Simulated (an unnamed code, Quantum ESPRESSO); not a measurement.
# NaCl (Pm-3m): phonons by level of theory

Wanted: the same phonon run on NaCl (Pm-3m) at several levels.

Method: DFT LDA, scalar-relativistic, plane waves, PseudoDojo norm-conserving pseudopotentials, in Quantum ESPRESSO 7.5.

**1. Set-up**

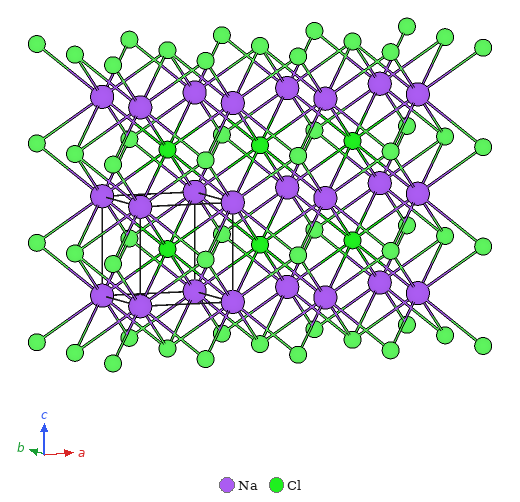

Start, viewed slightly off an axis; sodium purple, chlorine green. 3×1×2 cells are drawn. Some periodic images of atoms are drawn too.

**2. A first look**

A cheap run with smearing and empty bands tells whether the crystal has a gap, which decides between fixed occupations and smearing later on.

Input file probe.in:

```
&CONTROL
  calculation = 'scf'
  prefix      = 'x'
  outdir      = './tmp'
  pseudo_dir  = './pseudo'
  tprnfor     = .true.
  tstress     = .true.
  verbosity   = 'high'
/
&SYSTEM
  ibrav       = 0
  nat         = 2
  ntyp        = 2
  ecutwfc     = 88.0
  occupations = 'smearing'
  smearing    = 'gaussian'
  degauss     = 0.01
/
&ELECTRONS
  conv_thr         = 1.0d-07
  mixing_beta      = 0.7
  electron_maxstep = 100
/
ATOMIC_SPECIES
 Na     22.9898  Na.upf
 Cl     35.4500  Cl.upf
CELL_PARAMETERS angstrom
     3.502190000    0.000000000    0.000000000
     0.000000000    3.502190000    0.000000000
     0.000000000    0.000000000    3.502190000
ATOMIC_POSITIONS crystal
 Na     0.000000000   0.000000000   0.000000000
 Cl     0.500000000   0.500000000   0.500000000
K_POINTS automatic
 6 6 6 0 0 0
```

The run is started by

```bash
OMP_NUM_THREADS=1 mpirun -n 2 pw.x -nk 2 -in probe.in > probe.out
```

The program printed:

```text
[banners, grids, parts of the stress and lines that vanish by symmetry left out]
Program PWSCF v.7.5
     Message from routine setup:
     using ibrav=0 with symmetry is DISCOURAGED, use correct ibrav instead
[...]
kinetic-energy cutoff     =      88.0000  Ry
     charge density cutoff     =     352.0000  Ry
     scf convergence threshold =      1.0E-07
[...]
Exchange-correlation= SLA  PW   NOGX NOGC
                           (   1   4   0   0   0   0   0)
[...]
48 Sym. Ops., with inversion, found
[...]
(     0          1          0      )
                  (     0          0          1      )
[...]
(  0.0000000  1.0000000  0.0000000 )
                  (  0.0000000  0.0000000  1.0000000 )
[...]
(     0         -1          0      )
                  (     0          0          1      )
[...]
(  0.0000000 -1.0000000  0.0000000 )
[...]
(     0          0          1      )
                  (     1          0          0      )
[...]
( -1.0000000  0.0000000  0.0000000 )
                  (  0.0000000  1.0000000  0.0000000 )
[...]
number of k points=    20  Gaussian smearing, width (Ry)=  0.0100
[...]
End of self-consistent calculation
[...]
the Fermi energy is     3.9246 ev
!    total energy              =    -124.27408618 Ry
[...]
convergence has been achieved in   6 iterations
[...]
atom    1 type  1   force =     0.00000000    0.00000000    0.00000000
     atom    2 type  2   force =     0.00000000    0.00000000    0.00000000
[...]
Total force =     0.000000     Total SCF correction =     0.000000
[...]
total   stress  (Ry/bohr**3)                   (kbar)     P=      -30.46
[...]
XML data file, charge density, pseudopotentials, collected wavefunctions

   JOB DONE.
```

It took 5.2 s on 2 MPI ranks of Arm Neoverse V1, shared host; 10 s of CPU time.

Read from the output:

| Item | Value |
| --- | --- |
| volume per atom | 21.48 Å³ |
| pressure | -3.046 GPa |
| gap on the k-mesh | 3.602 eV |

A gap of 3.6 eV opens on this mesh, so the crystal is taken as an insulator; the start stands at -3.0 GPa.

**3. Relaxation**

The harmonic expansion starts where the forces on the atoms vanish, and stress shifts the frequencies, so cell and atoms are relaxed with tight thresholds.

Input file relax.in:

```
&CONTROL
  calculation   = 'vc-relax'
  prefix        = 'x'
  outdir        = './tmp'
  pseudo_dir    = './pseudo'
  tprnfor       = .true.
  tstress       = .true.
  forc_conv_thr = 2.0d-05
  etot_conv_thr = 1.0d-07
  nstep         = 40
/
&SYSTEM
  ibrav       = 0
  nat         = 2
  ntyp        = 2
  ecutwfc     = 88.0
  occupations = 'fixed'
  nbnd        = 10
/
&ELECTRONS
  conv_thr         = 1.0d-11
  mixing_beta      = 0.7
  electron_maxstep = 100
/
&IONS
/
&CELL
  press_conv_thr = 0.2
/
ATOMIC_SPECIES
 Na     22.9898  Na.upf
 Cl     35.4500  Cl.upf
CELL_PARAMETERS angstrom
     3.502190000    0.000000000    0.000000000
     0.000000000    3.502190000    0.000000000
     0.000000000    0.000000000    3.502190000
ATOMIC_POSITIONS crystal
 Na     0.000000000   0.000000000   0.000000000
 Cl     0.500000000   0.500000000   0.500000000
K_POINTS automatic
 6 6 6 0 0 0
```

The run is started by

```bash
OMP_NUM_THREADS=1 mpirun -n 2 pw.x -nk 2 -in relax.in > relax.out
```

The program printed:

```text
[banners, grids, parts of the stress and lines that vanish by symmetry left out]
[banner, memory and clock lines left out]
Program PWSCF v.7.5

[...]
kinetic-energy cutoff     =      88.0000  Ry
     charge density cutoff     =     352.0000  Ry
     scf convergence threshold =      1.0E-11
[...]
energy convergence thresh.=      1.0E-07
     force convergence thresh. =      2.0E-05
     press convergence thresh. =      2.0E-01
     Exchange-correlation= SLA  PW   NOGX NOGC
                           (   1   4   0   0   0   0   0)
[...]
48 Sym. Ops., with inversion, found
[...]
number of k points=    20
[...]
End of self-consistent calculation
[...]
highest occupied, lowest unoccupied level (ev):     2.0610    5.6629
!    total energy              =    -124.27408619 Ry
[...]
convergence has been achieved in   9 iterations
[...]
atom    1 type  1   force =     0.00000000    0.00000000    0.00000000
     atom    2 type  2   force =     0.00000000    0.00000000    0.00000000
     Total force =     0.000000     Total SCF correction =     0.000000
[...]
total   stress  (Ry/bohr**3)                   (kbar)     P=      -30.70
[...]
number of bfgs steps    =   0
[...]
CELL_PARAMETERS (angstrom)
[...]
ATOMIC_POSITIONS (crystal)
Na               0.0000000000        0.0000000000        0.0000000000
Cl               0.5000000000        0.5000000000        0.5000000000
[...]
New effective cutoffs (rho, wfc):  355.22   88.90
[...]
End of self-consistent calculation
[...]
highest occupied, lowest unoccupied level (ev):     2.2007    5.8523
!    total energy              =    -124.27498098 Ry
[...]
convergence has been achieved in   7 iterations
[...]
atom    1 type  1   force =     0.00000000    0.00000000    0.00000000
     atom    2 type  2   force =     0.00000000    0.00000000    0.00000000
     Total force =     0.000000     Total SCF correction =     0.000000
[...]
total   stress  (Ry/bohr**3)                   (kbar)     P=      -27.56
[...]
number of bfgs steps    =   1
[...]
WARNING: bfgs curvature condition failed, Theta= 0.901
[...]
CELL_PARAMETERS (angstrom)
[...]
ATOMIC_POSITIONS (crystal)
Na               0.0000000000        0.0000000000        0.0000000000
Cl               0.5000000000        0.5000000000        0.5000000000
[...]
New effective cutoffs (rho, wfc):  360.87   90.32
[...]
End of self-consistent calculation
[...]
highest occupied, lowest unoccupied level (ev):     2.4170    6.1466
!    total energy              =    -124.27611582 Ry
[...]
convergence has been achieved in   8 iterations
[...]
atom    1 type  1   force =     0.00000000    0.00000000    0.00000000
     atom    2 type  2   force =     0.00000000    0.00000000    0.00000000
     Total force =     0.000000     Total SCF correction =     0.000000
[...]
total   stress  (Ry/bohr**3)                   (kbar)     P=      -22.27
[...]
number of bfgs steps    =   2
[...]
CELL_PARAMETERS (angstrom)
[...]
ATOMIC_POSITIONS (crystal)
[...]
New effective cutoffs (rho, wfc):  369.61   92.51
[...]
End of self-consistent calculation
[...]
Total force =     0.000000     Total SCF correction =     0.000000
[...]
total   stress  (Ry/bohr**3)                   (kbar)     P=      -12.89
[...]
number of bfgs steps    =   3
[...]
CELL_PARAMETERS (angstrom)
[...]
ATOMIC_POSITIONS (crystal)
[...]
New effective cutoffs (rho, wfc):  381.46   95.47
[...]
End of self-consistent calculation
[...]
highest occupied, lowest unoccupied level (ev):     3.2313    7.2626
!    total energy              =    -124.27777689 Ry
[...]
convergence has been achieved in   7 iterations
[...]
atom    1 type  1   force =     0.00000000    0.00000000    0.00000000
     atom    2 type  2   force =     0.00000000    0.00000000    0.00000000
     Total force =     0.000000     Total SCF correction =     0.000000
[...]
total   stress  (Ry/bohr**3)                   (kbar)     P=        2.34
[...]
number of bfgs steps    =   4
[...]
CELL_PARAMETERS (angstrom)
[...]
ATOMIC_POSITIONS (crystal)
[...]
New effective cutoffs (rho, wfc):  379.65   95.02
[...]
End of self-consistent calculation
[...]
highest occupied, lowest unoccupied level (ev):     3.1580    7.1617
!    total energy              =    -124.27779027 Ry
[...]
convergence has been achieved in   7 iterations
[...]
atom    1 type  1   force =     0.00000000    0.00000000    0.00000000
     atom    2 type  2   force =     0.00000000    0.00000000    0.00000000
     Total force =     0.000000     Total SCF correction =     0.000000
[...]
total   stress  (Ry/bohr**3)                   (kbar)     P=       -0.18
[...]
number of bfgs steps    =   5
[...]
CELL_PARAMETERS (angstrom)
[...]
ATOMIC_POSITIONS (crystal)
[...]
New effective cutoffs (rho, wfc):  379.78   95.05
[...]
End of self-consistent calculation
[...]
highest occupied, lowest unoccupied level (ev):     3.1633    7.1690
!    total energy              =    -124.27779035 Ry
[...]
convergence has been achieved in   5 iterations
[...]
atom    1 type  1   force =     0.00000000    0.00000000    0.00000000
     atom    2 type  2   force =     0.00000000    0.00000000    0.00000000
     Total force =     0.000000     Total SCF correction =     0.000000
[...]
total   stress  (Ry/bohr**3)                   (kbar)     P=       -0.00
[...]
bfgs converged in   7 scf cycles and   6 bfgs steps
[...]
End of BFGS Geometry Optimization
     Final enthalpy           =    -124.2777903509 Ry
     File ./tmp/x.bfgs deleted, as requested
[...]
CELL_PARAMETERS (angstrom)
[...]
ATOMIC_POSITIONS (crystal)
Na               0.0000000000        0.0000000000        0.0000000000
Cl               0.5000000000        0.5000000000        0.5000000000
[...]
Final scf calculation at the relaxed structure.
[...]
kinetic-energy cutoff     =      88.0000  Ry
     charge density cutoff     =     352.0000  Ry
     scf convergence threshold =      1.0E-13
[...]
press convergence thresh. =      2.0E-01
     Exchange-correlation= SLA  PW   NOGX NOGC
                           (   1   4   0   0   0   0   0)
[...]
48 Sym. Ops., with inversion, found
[...]
number of k points=    20
[...]
c_bands:  1 eigenvalues not converged
[...]
End of self-consistent calculation
[...]
highest occupied, lowest unoccupied level (ev):     3.1633    7.1690
!    total energy              =    -124.27777800 Ry
[...]
convergence has been achieved in  10 iterations
[...]
atom    1 type  1   force =     0.00000000    0.00000000    0.00000000
     atom    2 type  2   force =     0.00000000    0.00000000    0.00000000
     Total force =     0.000000     Total SCF correction =     0.000000
[...]
total   stress  (Ry/bohr**3)                   (kbar)     P=        0.05
[...]
XML data file, charge density, pseudopotentials, collected wavefunctions
```

Wall time 34 s (2 MPI ranks); 67 s of CPU time.

Relaxation path:

| step | energy less that of the first step (eV) | largest force (eV/Å) | pressure (GPa) | volume (Å³) |
| --- | --- | --- | --- | --- |
| 1 | 0.0000 | 0.0000 | -3.07 | 42.96 |
| 2 | -0.0122 | 0.0000 | -2.76 | 42.29 |
| 3 | -0.0276 | 0.0000 | -2.23 | 41.30 |
| 4 | -0.0438 | 0.0000 | -1.29 | 39.84 |
| 5 | -0.0502 | 0.0000 | 0.23 | 38.00 |
| 6 | -0.0504 | 0.0000 | -0.02 | 38.27 |
| 7 | -0.0504 | 0.0000 | 0.00 | 38.25 |
| 8 | -0.0502 | 0.0000 | 0.01 | 38.25 |

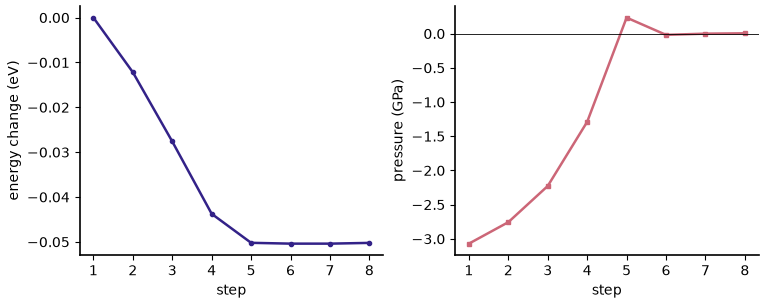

Energy and pressure along the relaxation.

| conventional cell, symmetrised | before | after | change |
| --- | --- | --- | --- |
| a (Å) | 3.502 | 3.369 | -3.8 % |
| b (Å) | 3.502 | 3.369 | -3.8 % |
| c (Å) | 3.502 | 3.369 | -3.8 % |
| volume (Å³/atom) | 21.48 | 19.13 | -11.0 % |

The relaxed structure:

```
Na Cl
1.0
     3.36936    0.00000    0.00000
     0.00000    3.36936    0.00000
     0.00000    0.00000    3.36936
Na Cl
1 1
Direct
  0.00000 0.00000 0.00000
  0.50000 0.50000 0.50000
```

The last row of the table of steps is pw.x's closing run on a basis chosen anew for the final cell, so its energy can jump.

Numbers from this step:

```yaml
volume_per_atom: 19.13 Å³
pressure: 0.005 GPa
gap_on_the_k_mesh: 4.006 eV
```

The volume changes by -11.0 % from the cell with which this run began.

**4. Self-consistent run for the response**

Perturbation theory inherits every error of the wavefunctions, so the threshold is set near the limit of the arithmetic. With a gap, occupations are fixed, which also allows the response to an electric field.

Input file scf.in:

```
&CONTROL
  calculation = 'scf'
  prefix      = 'x'
  outdir      = './tmp'
  pseudo_dir  = './pseudo'
  tprnfor     = .true.
  tstress     = .true.
/
&SYSTEM
  ibrav       = 0
  nat         = 2
  ntyp        = 2
  ecutwfc     = 88.0
  occupations = 'fixed'
  nbnd        = 10
/
&ELECTRONS
  conv_thr         = 1.0d-12
  mixing_beta      = 0.7
  electron_maxstep = 100
/
ATOMIC_SPECIES
 Na     22.9898  Na.upf
 Cl     35.4500  Cl.upf
CELL_PARAMETERS angstrom
     3.369364080    0.000000000    0.000000000
     0.000000000    3.369364080    0.000000000
     0.000000000    0.000000000    3.369364080
ATOMIC_POSITIONS crystal
 Na     0.000000000   0.000000000   0.000000000
 Cl     0.500000000   0.500000000   0.500000000
K_POINTS automatic
 8 8 8 0 0 0
```

The run is started by

```bash
OMP_NUM_THREADS=1 mpirun -n 2 pw.x -nk 2 -in scf.in > scf.out
```

The program printed:

```text
[banners, grids, parts of the stress and lines that vanish by symmetry left out]
[banner, memory and clock lines left out]
Program PWSCF v.7.5

[...]
kinetic-energy cutoff     =      88.0000  Ry
     charge density cutoff     =     352.0000  Ry
     scf convergence threshold =      1.0E-12
[...]
Exchange-correlation= SLA  PW   NOGX NOGC
                           (   1   4   0   0   0   0   0)
[...]
48 Sym. Ops., with inversion, found
[...]
number of k points=    35
[...]
End of self-consistent calculation
[...]
highest occupied, lowest unoccupied level (ev):     3.1624    7.1688
!    total energy              =    -124.27782342 Ry
[...]
convergence has been achieved in   9 iterations
[...]
atom    1 type  1   force =     0.00000000    0.00000000    0.00000000
     atom    2 type  2   force =     0.00000000    0.00000000    0.00000000
     Total force =     0.000000     Total SCF correction =     0.000000
[...]
total   stress  (Ry/bohr**3)                   (kbar)     P=       -0.05
[...]
XML data file, charge density, pseudopotentials, collected wavefunctions
```

It took 9.4 s on 2 MPI ranks; 19 s of CPU time.

Read from the output:

* pressure: -0.005 GPa

The cell stands at -0.005 GPa, close enough for phonons.

(Part 1 of 3 ends here.)

[Host names and launcher messages were left out of these logs when they were recorded.]

[Logs are printed without paths, hosts, clocks, repeated set-up lines and the standing remarks that a program may print on its own settings, such as how far it seeks lower states.]

[Hosts, paths, dates, database ids (printed as entryN), source tags and the programs' standing remarks are cut or masked in the printed files.]
